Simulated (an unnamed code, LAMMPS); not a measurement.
# Glassy CaAl2SiO6 (130 atoms): geometry optimisation

Wanted: the relaxed structure of glassy CaAl2SiO6 (130 atoms) and its electronic structure.

Main program and level: unnamed code; Kohn-Sham DFT, revPBE, PAW (set soft_2), plane waves.

**Experiments to compare with.** A Ca0.33Al0.67Si0.33O2 glass plate was measured by high-energy x-ray diffraction at 20 K and the Si-O distance was fitted in the PDF (“Polyhedral units and network connectivity in calcium aluminosilicate glasses from high-energy x-ray diffraction”, 2000, arxiv:cond-mat/0007490): nearest Si–O distance 1.6 Å; nearest Al–O distance 1.75 Å; number of O about Al 3.95; nearest Ca–O distance 2.34 Å; number of O about Ca 5.3.

### Step 1. The structure

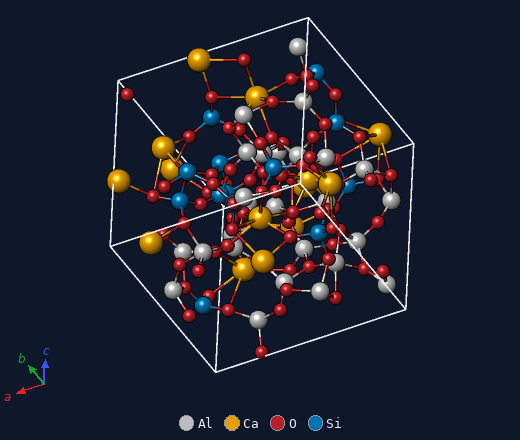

The starting structure, seen from a free direction (aluminium light grey, calcium orange, oxygen red, silicon blue). Bonds to atoms that aren't drawn are left out. Some periodic images of atoms are drawn too.

The cell holds 130 atoms: 26 Al, 13 Ca, 78 O and 13 Si. Its edges and angles: a = 11.756 Å, b = 11.756 Å, c = 11.756 Å, α = 90.0°, β = 90.0°, γ = 90.0°. 130 atoms (26 Al, 13 Ca, 78 O, 13 Si) placed at random at 2.9 g/cm³, melted at 4500 K for 20 ps at fixed volume with the Morse and Coulomb pair potential with partial charges (Pedone, Malavasi, Menziani, Cormack and Segre, J. Phys. Chem. B 110, 11780 (2006)). Quenched from 4500 K to 300 K at 10 K/ps and fixed volume, held 5 ps.

What the set-up can't give: The quench rate of 10 K/ps far exceeds what a furnace or splat quench reaches, so expect more defects and frozen-in strain than in a real sample. The starting topology of bonds comes from the classical model. The Brillouin zone is sampled at Γ only, in a cell whose shortest periodic width is 12 Å.

### Step 2. Single point at the start

The forces at the start show how far the geometry lies from a minimum of this functional.

input.yaml reads:

```yaml
crystal:
  lattice:
    - [11.7561, 0.0, 0.0]
    - [0.0, 11.7561, 0.0]
    - [0.0, 0.0, 11.7561]
  atoms:
    - { symbol: Al, position: [0.23093, 0.36923, 0.4575] }
    - { symbol: Al, position: [0.30399, 0.26528, 0.02212] }
    - { symbol: Al, position: [0.30872, 0.9834, 0.04934] }
    - { symbol: Al, position: [0.10475, 0.60583, 0.49508] }
    [... 120 atom lines left out ...]
    - { symbol: Si, position: [0.63791, 0.9454, 0.3538] }
    - { symbol: Si, position: [0.76221, 0.38187, 0.6995] }
    - { symbol: Si, position: [0.21984, 0.44427, 0.20798] }
    - { symbol: Si, position: [0.96119, 0.20399, 0.23365] }
    - { symbol: Si, position: [0.45927, 0.81602, 0.19394] }
    - { symbol: Si, position: [0.29332, 0.75456, 0.39328] }
kpoints:
  mp_grid: { grid: [1, 1, 1] }
hamiltonian:
  xc: revpbe
scf:
  occupations: { method: gaussian, width: 0.05 }
output:
  forces: true
  stress: true
  populations: intrinsic
  dos:
    method: { smearing: { sigma: 0.08 } }
    de: 0.1
    projected: { site_lists: { Al: [Al], Ca: [Ca], O: [O], Si: [Si] } }
  eigenvalues: true
```

Run with:

```sh
$ dft run input.yaml --threads 4 --pin off --max-ram 8192MiB --backend cpu --events-out ev --progress --plain --runs-dir out
```

Wall time 71 s (4 threads of Arm Neoverse N1, shared host); peak memory 2.4 GiB; 4.6 min of CPU time.

The run gave:

- free energy: -90509.1113 eV
- free energy per atom: -696.2239 eV/atom
- SCF cycles: 10
- pressure: 8.064 GPa
- r.m.s. force component: 1.296 eV/Å
- longest force: 4.296 eV/Å
- Fermi energy: 7.131 eV
- gap (highest filled to lowest empty level): 3.548 eV

The r.m.s. force component of 1.3 eV/Å and the pressure of 8.1 GPa set the starting point.

Length of the force by element:

| element | coordination | atoms | mean length of the force (eV/Å) | spread | least | most |
| --- | --- | --- | --- | --- | --- | --- |
| Al | all | 26 | 2.18 | 0.814 | 0.730 | 3.87 |
| Ca | all | 13 | 0.863 | 0.467 | 0.306 | 1.86 |
| O | all | 78 | 2.03 | 0.950 | 0.325 | 4.30 |
| Si | all | 13 | 2.78 | 0.959 | 0.696 | 4.07 |

### Step 3. Relaxation

With the cell held, the atoms are moved downhill towards a nearby minimum.

input.yaml, the sections that differ from step 2:

```yaml
output:
  forces: true
relax:
  f_tol: 0.03
  max_steps: 200
# crystal, kpoints, hamiltonian, scf: as in step 2
```

The job ended after 9.3 min (4 threads; peak memory 2.3 GiB; 36 min of CPU time).

The steps of the relaxation:

| step | energy less that of the first step (eV) | largest force component (eV/Å) |
| --- | --- | --- |
| 1 | 0.0000 | 4.0045 |
| 2 | -6.7040 | 2.4051 |
| 3 | -10.0947 | 1.0667 |
| 4 | -11.0473 | 0.4958 |
| 5 | -11.2569 | 0.3121 |
| 6 | -11.3283 | 0.2733 |
| 7 | -11.3991 | 0.1233 |
| 8 | -11.4598 | 0.1680 |
| 9 | -11.4683 | 0.2000 |
| 10 | -11.4206 | 0.2319 |
| 11 | -11.4852 | 0.1081 |
| 12 | -11.4623 | 0.1992 |
| 13 | -11.4866 | 0.0973 |
| 14 | -11.4914 | 0.0324 |
| 15 | -11.4900 | 0.0511 |
| 16 | -11.4922 | 0.0116 |

Relaxation steps 10, 12, 15 were tried and not accepted.

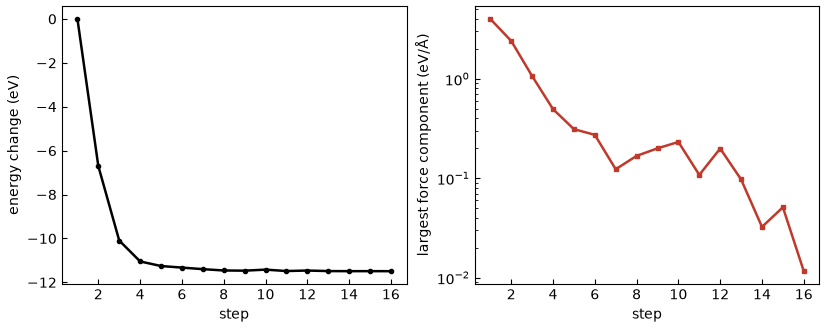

Energy and largest force along the relaxation.

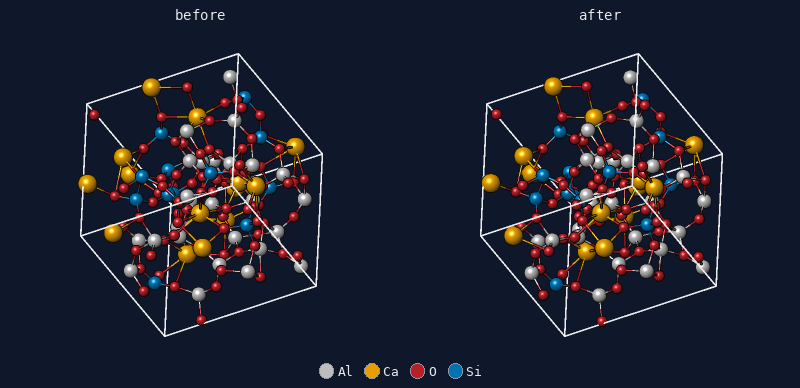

Before and after, at one scale. Bonds to atoms that aren't drawn are left out.

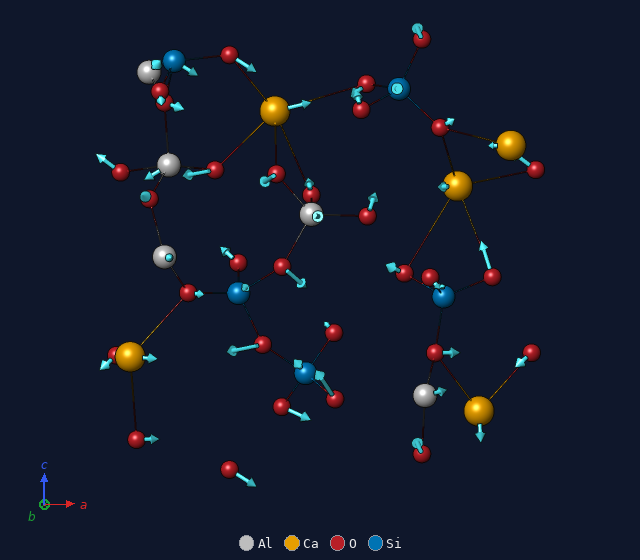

Displacements in the relaxation, exaggerated; the longest in the cell stands for 0.48 Å. Drawn is a slice 4 Å thick, seen along the normal of the ac plane. Bonds to atoms that aren't drawn are left out.

The atoms that moved most (Å):

| atom | dx | dy | dz | length |
| --- | --- | --- | --- | --- |
| O108 | -0.307 | 0.358 | -0.099 | 0.482 |
| O44 | -0.361 | -0.098 | -0.263 | 0.457 |
| O43 | -0.193 | -0.276 | 0.290 | 0.444 |
| O83 | -0.274 | 0.290 | -0.080 | 0.407 |
| O77 | -0.108 | 0.367 | -0.120 | 0.401 |
| O42 | -0.026 | 0.369 | 0.092 | 0.381 |
| O64 | -0.201 | 0.219 | -0.233 | 0.377 |
| O110 | 0.230 | 0.176 | -0.205 | 0.355 |

The relaxation changed the energy by -88.4 meV/atom, and atoms moved by 0.21 Å r.m.s., 0.48 Å at most.

### Step 4. Distances and neighbours after relaxation

Bonds before and after, by the cutoffs listed below:

| pair | bonds before | bonds after | mean before (Å) | mean after (Å) | spread before (Å) | spread after (Å) |
| --- | --- | --- | --- | --- | --- | --- |
| O-Al | 108 | 109 | 1.787 | 1.812 | 0.094 | 0.066 |
| O-Ca | 83 | 80 | 2.574 | 2.493 | 0.211 | 0.185 |
| O-Si | 52 | 52 | 1.617 | 1.649 | 0.064 | 0.036 |

Density 2.90 g/cm³, 12.50 Å³ an atom.

g(r), total and by pair (bins of 0.2 Å):

| r (Å) | total | O-O | O-Al | O-Ca | O-Si | Al-Al | Al-Ca |
| --- | --- | --- | --- | --- | --- | --- | --- |
| 1.50 | 0.06 | 0.00 | 0.00 | 0.00 | 0.52 | 0.00 | 0.00 |
| 1.70 | 2.74 | 0.00 | 5.55 | 0.00 | 11.67 | 0.00 | 0.00 |
| 1.90 | 1.12 | 0.00 | 4.66 | 0.00 | 0.00 | 0.00 | 0.00 |
| 2.10 | 0.09 | 0.00 | 0.39 | 0.00 | 0.00 | 0.00 | 0.00 |
| 2.30 | 0.40 | 0.00 | 0.00 | 3.34 | 0.00 | 0.00 | 0.00 |
| 2.50 | 0.72 | 0.86 | 0.10 | 3.11 | 0.00 | 0.29 | 0.00 |
| 2.70 | 1.35 | 3.09 | 0.17 | 1.43 | 0.00 | 0.53 | 0.00 |
| 2.90 | 0.97 | 1.98 | 0.34 | 0.45 | 0.08 | 1.11 | 0.00 |
| 3.10 | 1.43 | 1.84 | 0.60 | 0.45 | 0.41 | 4.79 | 2.76 |
| 3.30 | 1.17 | 1.21 | 0.71 | 0.53 | 1.06 | 3.54 | 1.94 |
| 3.50 | 0.84 | 0.52 | 1.04 | 0.72 | 0.87 | 0.48 | 2.05 |
| 3.70 | 1.00 | 0.64 | 1.33 | 0.97 | 1.34 | 0.28 | 2.08 |
| 3.90 | 0.93 | 0.57 | 1.23 | 0.78 | 1.18 | 0.50 | 1.53 |
| 4.10 | 1.05 | 0.50 | 1.50 | 1.29 | 1.94 | 0.57 | 0.80 |
| 4.30 | 1.18 | 0.73 | 1.89 | 1.13 | 1.73 | 0.51 | 0.42 |
| 4.50 | 0.97 | 0.86 | 1.23 | 0.98 | 1.17 | 0.38 | 0.67 |
| 4.70 | 1.03 | 1.06 | 1.10 | 1.35 | 0.61 | 0.78 | 1.21 |
| 4.90 | 1.04 | 1.41 | 0.64 | 1.17 | 0.71 | 1.04 | 0.71 |
| 5.10 | 0.93 | 1.24 | 0.45 | 1.18 | 0.73 | 1.10 | 0.58 |
| 5.30 | 0.91 | 1.19 | 0.58 | 1.09 | 0.62 | 1.50 | 0.69 |
| 5.50 | 0.97 | 1.24 | 0.84 | 0.75 | 0.74 | 0.95 | 0.69 |
| 5.70 | 0.98 | 1.01 | 0.85 | 0.95 | 0.92 | 1.18 | 1.06 |

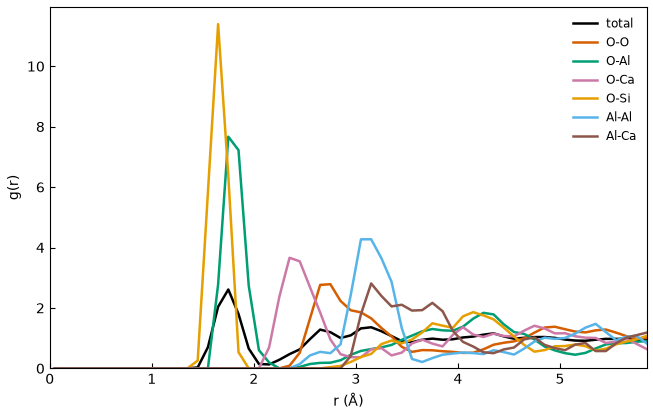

Pair distribution functions, lightly smoothed.

Bonds by pair of elements; cutoffs follow the first minimum of g(r), held within bounds set by covalent radii, and pairs that aren't listed don't count as bonded:

| pair A-B | cutoff (Å) | bonds | mean length (Å) | spread (Å) | shortest (Å) | B about A | A about B |
| --- | --- | --- | --- | --- | --- | --- | --- |
| O-Al | 2.27 | 109 | 1.81 | 0.066 | 1.72 | 1.40 | 4.19 |
| O-Ca | 3.02 | 80 | 2.49 | 0.185 | 2.20 | 1.03 | 6.15 |
| O-Si | 2.12 | 52 | 1.65 | 0.036 | 1.58 | 0.667 | 4 |

How many atoms have how many bonded neighbours:

| element | mean | 2 | 3 | 4 | 5 | 6 | 7 | 8 |
| --- | --- | --- | --- | --- | --- | --- | --- | --- |
| Al | 4.19 | 0 | 0 | 21 | 5 | 0 | 0 | 0 |
| Ca | 6.15 | 0 | 0 | 0 | 3 | 7 | 1 | 2 |
| O | 3.09 | 10 | 51 | 17 | 0 | 0 | 0 | 0 |
| Si | 4 | 0 | 0 | 13 | 0 | 0 | 0 | 0 |

Bond angles, per cent of each kind in bins of 5°:

| angle (°) | O-Ca-O | O-Al-O | Al-O-Ca | O-Si-O | Al-O-Al |
| --- | --- | --- | --- | --- | --- |
| 55–60 | 3.8 | 0.0 | 0.0 | 0.0 | 0.0 |
| 60–65 | 5.2 | 0.0 | 0.0 | 0.0 | 0.0 |
| 65–70 | 7.1 | 0.0 | 0.0 | 0.0 | 0.0 |
| 70–75 | 2.4 | 0.0 | 0.0 | 0.0 | 0.0 |
| 75–80 | 7.1 | 0.6 | 0.0 | 0.0 | 0.0 |
| 80–85 | 8.5 | 4.0 | 5.6 | 0.0 | 0.0 |
| 85–90 | 9.9 | 7.4 | 9.0 | 0.0 | 3.5 |
| 90–95 | 6.1 | 8.5 | 15.7 | 0.0 | 3.5 |
| 95–100 | 4.7 | 11.4 | 14.6 | 1.3 | 3.5 |
| 100–105 | 5.2 | 11.9 | 7.9 | 19.2 | 1.8 |
| 105–110 | 4.2 | 13.1 | 9.0 | 41.0 | 7.0 |
| 110–115 | 3.8 | 17.6 | 6.7 | 24.4 | 17.5 |
| 115–120 | 6.1 | 9.7 | 5.6 | 9.0 | 17.5 |
| 120–125 | 1.9 | 4.5 | 6.7 | 3.9 | 17.5 |
| 125–130 | 3.3 | 4.0 | 10.1 | 1.3 | 8.8 |
| 130–135 | 2.4 | 1.1 | 2.2 | 0.0 | 1.8 |
| 135–140 | 2.8 | 1.7 | 1.1 | 0.0 | 5.3 |
| 140–145 | 2.8 | 0.6 | 3.4 | 0.0 | 5.3 |
| 145–150 | 5.2 | 1.1 | 1.1 | 0.0 | 3.5 |
| 150–155 | 2.8 | 0.6 | 1.1 | 0.0 | 1.8 |
| 155–160 | 1.4 | 0.6 | 0.0 | 0.0 | 0.0 |
| 160–165 | 0.9 | 1.1 | 0.0 | 0.0 | 0.0 |
| 165–170 | 1.4 | 0.0 | 0.0 | 0.0 | 0.0 |
| 170–175 | 0.9 | 0.6 | 0.0 | 0.0 | 1.8 |

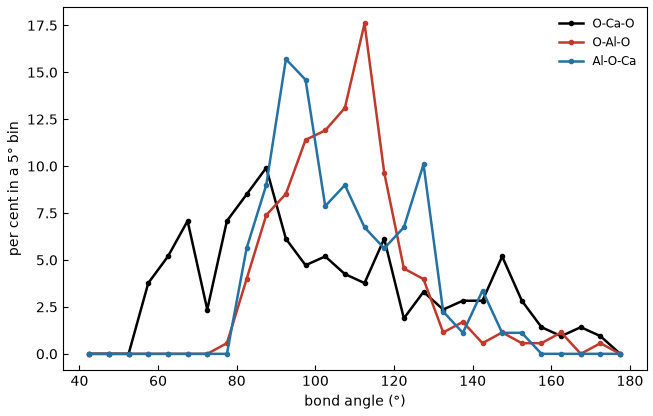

Distributions of the most common bond angles.

Bond angles (no mean is given where the spread exceeds 20°):

| angle | count | mean (°) | spread (°) |
| --- | --- | --- | --- |
| O-Ca-O | 212 | - | - |
| O-Al-O | 176 | 108 | 16.3 |
| Al-O-Ca | 89 | 107 | 16.9 |
| O-Si-O | 78 | 109 | 5.4 |
| Al-O-Al | 57 | 120 | 16 |

Oxygen atoms by the number of network formers (Si, P, Ge, B, Al, As, Ga) bound to them:

| network formers bound to O | O atoms | per cent |
| --- | --- | --- |
| 0 | 0 | 0 |
| 1 | 11 | 14.1 |
| 2 | 51 | 65.4 |
| 3 | 16 | 20.5 |

Network units: each former by its oxygen neighbours and how many of them bridge to another former:

| former | O neighbours | bridging O | atoms |
| --- | --- | --- | --- |
| Si | 4 | 2 | 2 |
| Si | 4 | 3 | 4 |
| Si | 4 | 4 | 7 |
| Al | 4 | 3 | 3 |
| Al | 4 | 4 | 18 |
| Al | 5 | 5 | 5 |

Bond length by coordination (bonds to H left out):

| element | coordination | atoms | mean bond length (Å) |
| --- | --- | --- | --- |
| Al | 4 | 21 | 1.79 |
| Al | 5 | 5 | 1.87 |
| Ca | 5 | 3 | 2.40 |
| Ca | 6 | 7 | 2.49 |
| Ca | 7 | 1 | 2.52 |
| Ca | 8 | 2 | 2.57 |
| O | 2 | 10 | 1.69 |
| O | 3 | 51 | 1.97 |
| O | 4 | 17 | 2.18 |

Rings of the network by King's shortest-path rule, up to 12 atoms, one path for each pair of neighbours; H, halogens, alkali and alkaline-earth atoms are left out, and the last column divides by all other atoms, bonded or not:

| ring size (atoms) | rings | per network atom |
| --- | --- | --- |
| 4 | 3 | 0.026 |
| 6 | 14 | 0.12 |
| 8 | 23 | 0.197 |
| 10 | 27 | 0.231 |
| 12 | 21 | 0.179 |

First main peaks of g(r), for some of the pairs, lie near 2.7 Å (O-O), 1.8 Å (O-Al), 2.4 Å (O-Ca), 1.6 Å (O-Si), 3.1 Å (Al-Al) and 3.1 Å (Al-Ca). By these cutoffs 81 % of Al atoms have 4, 54 % of Ca atoms have 6, 65 % of O atoms have 3 and all Si atoms have 4 bonded neighbours. 65 % of the oxygens bridge two formers (Si and Al) and 14 % are non-bridging; 20 % join three. The commonest Al unit has 4 oxygens, 4 of them shared with other formers (18 of 26 atoms). Rings of 10 atoms are the most common (31 % of those counted); sizes run from 4 to 12, where the search stops.

### Step 5. Single point at the relaxed geometry

One more single point at the end of the walk gives the fuller output and checks the residual forces.

input.yaml reads:

```yaml
crystal:
  lattice:
    - [11.7561, 0.0, 0.0]
    - [0.0, 11.7561, 0.0]
    - [0.0, 0.0, 11.7561]
  atoms:
    - { symbol: Al, position: [0.24363, 0.36069, 0.46155] }
    - { symbol: Al, position: [0.31242, 0.26686, 0.02942] }
    - { symbol: Al, position: [0.31469, 0.98153, 0.06063] }
    - { symbol: Al, position: [0.10697, 0.5979, 0.49526] }
    [... 120 atom lines left out ...]
    - { symbol: Si, position: [0.63152, 0.94704, 0.35863] }
    - { symbol: Si, position: [0.7648, 0.3766, 0.68933] }
    - { symbol: Si, position: [0.21783, 0.44202, 0.21206] }
    - { symbol: Si, position: [0.95102, 0.20478, 0.21822] }
    - { symbol: Si, position: [0.45206, 0.80822, 0.20276] }
    - { symbol: Si, position: [0.29897, 0.76249, 0.39664] }
kpoints:
  mp_grid: { grid: [1, 1, 1] }
hamiltonian:
  xc: revpbe
scf:
  occupations: { method: gaussian, width: 0.05 }
output:
  forces: true
  stress: true
  populations: true
  dos:
    method: { smearing: { sigma: 0.1 } }
    de: 0.1
    projected: { site_lists: { Al: [Al], Ca: [Ca], O: [O], Si: [Si] } }
  eigenvalues: true
  write_density: true
  write_potential: true
  volumetric_format: npy
  elf: true
```

The job ended after 76 s (4 threads; peak memory 2.4 GiB; 4.9 min of CPU time).

Numbers from this run:

* free energy: -90520.6035 eV
* free energy per atom: -696.3123 eV/atom
* SCF cycles: 10
* pressure: 2.067 GPa
* r.m.s. force component: 0.00337 eV/Å
* longest force: 0.01519 eV/Å
* Fermi energy: 7.159 eV
* gap (highest filled to lowest empty level): 3.644 eV
* spilling of the projection: 0.01164

[end of part 1 of 2]

[Logs are printed without paths, hosts, clocks, repeated set-up lines and the standing remarks that a program may print on its own settings, such as how far it seeks lower states.]

[Hosts, paths, dates, database ids (printed as entryN), source tags and the programs' standing remarks are cut or masked in the printed files.]
